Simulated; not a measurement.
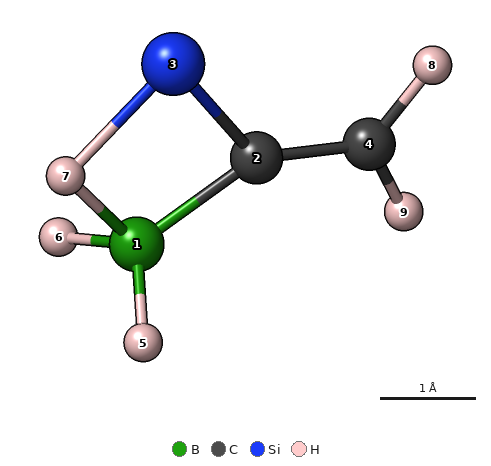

The input geometry (ball-and-stick view, seen at a tilt; atoms are numbered from 1 in the order of the input).

# Run report: C$_{2}$H$_{5}$BSi, single-point calculation

- system: C$_{2}$H$_{5}$BSi
- method: RHF-CCSD(T), frozen core/def2-TZVPP

The geometry comes from this level: PBE0-D4/def2-TZVP.

The input:
```yaml
crystal:
  periodic: [false, false, false]
  atoms:
    - {symbol: B, position_ang: [0.003180, 0.460588, -1.054583]}
    - {symbol: C, position_ang: [0.039244, -0.187012, 0.361581]}
    - {symbol: Si, position_ang: [1.546091, -1.000412, -0.262346]}
    - {symbol: C, position_ang: [-0.599160, -0.240642, 1.533209]}
    - {symbol: H, position_ang: [0.366224, 1.604156, -1.177784]}
    - {symbol: H, position_ang: [-0.772104, 0.026544, -1.870222]}
    - {symbol: H, position_ang: [1.171671, -0.136839, -1.614360]}
    - {symbol: H, position_ang: [-0.248313, -0.856244, 2.358998]}
    - {symbol: H, position_ang: [-1.506834, 0.329860, 1.725504]}
basis:
  gaussian: {orbitals: def2-TZVPP}
correlation: {method: ccsd_t}
```

Run on 2 threads of Arm Neoverse V2, 95 GiB of memory available, shared host.

Run as:
```bash
dft run in.yaml --threads 2 --pin off --events-out ev --progress --plain --max-ram 4352MiB
```

Output:
```
Functional definition: HF
  name "HF"
  cite "Fock, Z. Phys. 61, 126 (1930) doi:10.1007/BF01340294"
  parent pbe
  exchange = exact_x
  correlation = 0
1200 factors; integrals over basis functions are off by at most 1.1e-3 eV
mean field evaluation 1: about -10667.8795 eV, gradient 3.5e1 eV
mean field evaluation 2: about -10668.0914 eV, gradient 3.5e1 eV
mean field evaluation 4: about -10672.0748 eV, gradient 4.2e0 eV
mean field evaluation 8: about -10672.1683 eV, gradient 4.0e-1 eV
mean field evaluation 16: about -10672.1695 eV, gradient 1.3e-6 eV
mean field evaluation 32: about -10672.1520 eV, gradient 1.2e0 eV
mean field evaluation 64: about -10665.9467 eV, gradient 2.1e-2 eV
mean field -10672.16948886 eV, -392.1949948593 hartree, gradient 1.3e-6 eV, S^2 0.000000; 2 other end points of the search recorded, 0 dependent functions left out; unrestricted orbitals would lower it
8 core orbitals not correlated: weight in the atoms' cores, before any rotation towards them, 1.000 or more for the frozen orbitals, at most 0.000 for the correlated occupied ones
reference -10672.16948886 eV, -392.1949948593 hartree; 10, 10 occupied and 187, 187 virtual orbitals, 1200 factors
second order -14.73544428 eV of doubles, -0.00000000 eV of singles
cycle   1  -15.29433617 eV  change   -5.6e-1 eV  update   1.0e-1
cycle   2  -15.78555082 eV  change   -4.9e-1 eV  update   3.5e-2
cycle   3  -15.88585078 eV  change   -1.0e-1 eV  update   1.8e-2
cycle   4  -15.87753003 eV  change    8.3e-3 eV  update   5.8e-3
cycle   5  -15.87673054 eV  change    8.0e-4 eV  update   2.7e-3
cycle   6  -15.87704769 eV  change   -3.2e-4 eV  update   1.2e-3
cycle   7  -15.87674343 eV  change    3.0e-4 eV  update   4.3e-4
cycle   8  -15.87689893 eV  change   -1.6e-4 eV  update   2.1e-4
cycle   9  -15.87693696 eV  change   -3.8e-5 eV  update   6.3e-5
cycle  10  -15.87690415 eV  change    3.3e-5 eV  update   3.6e-5
cycle  11  -15.87692180 eV  change   -1.8e-5 eV  update   1.5e-5
cycle  12  -15.87692663 eV  change   -4.8e-6 eV  update   5.7e-6
```

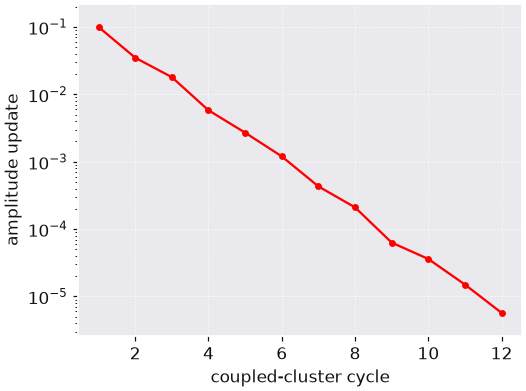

Convergence of the coupled-cluster equations: amplitude update against the coupled-cluster cycle. The residual falls at every step.

```
perturbative correction -0.79717965 eV, -0.0292958118 hartree
Total energy: -10688.84359514 eV, -392.8077569631 hartree
```

Key numbers:

```csv
quantity,value
outcome,converged
total energy,−10688.8436 eV
mean-field energy,−10672.1695 eV
CCSD correlation,−15.8769 eV
(T) correction,−0.7972 eV
T1 diagnostic,0.016
SCF solution under orbital rotations,stable within restricted orbitals
wall time,64 s (CPU time 2.1 min)
peak memory,2.6 GiB
```
